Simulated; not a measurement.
# O on the Br site in CsCaBr₃: how the atoms around it move

O on the Br site in CsCaBr₃, a crystal with space group Pm3̄m: neutral, in a supercell of 40 atoms whose total spin moment was set to 1 μB. The atoms were relaxed with LDA.

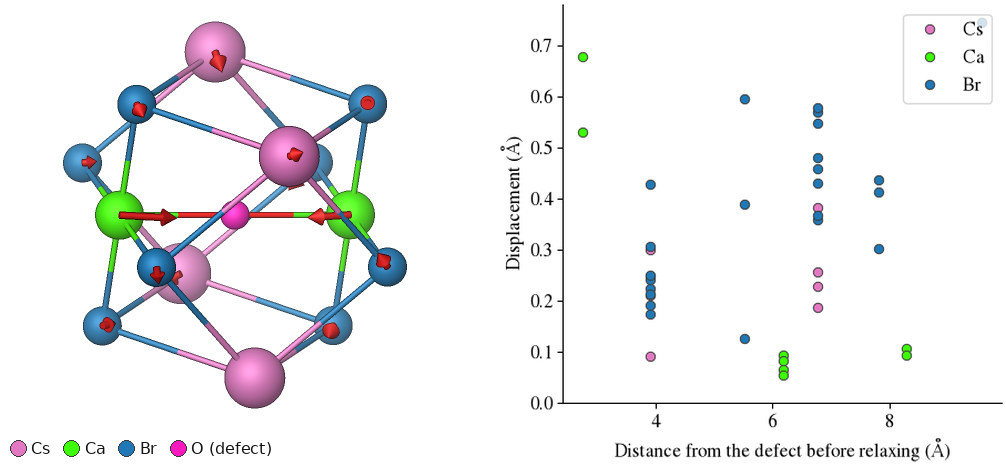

Left: the surroundings of the defect before relaxing, with arrows 2 times as long as the displacements. Right: how far each other atom moves.

The nearest neighbours of the O atom are two Ca. Their distance from it shrinks from 2.76 to 2.17 Å on average. O itself leaves the site's centre by 0.14 Å. The largest displacement of another atom is 0.74 Å; beyond 5.5 Å, half the shortest distance between a defect and its periodic image, no atom moves by more than 0.75 Å.

Run time: 17 min on 2 threads of Arm Neoverse V2, shared host (relaxation of atoms, LDA, spin-polarised, Cs8Ca8Br23O, 40 atoms, k-mesh 1×1×1, cutoff 420 eV).
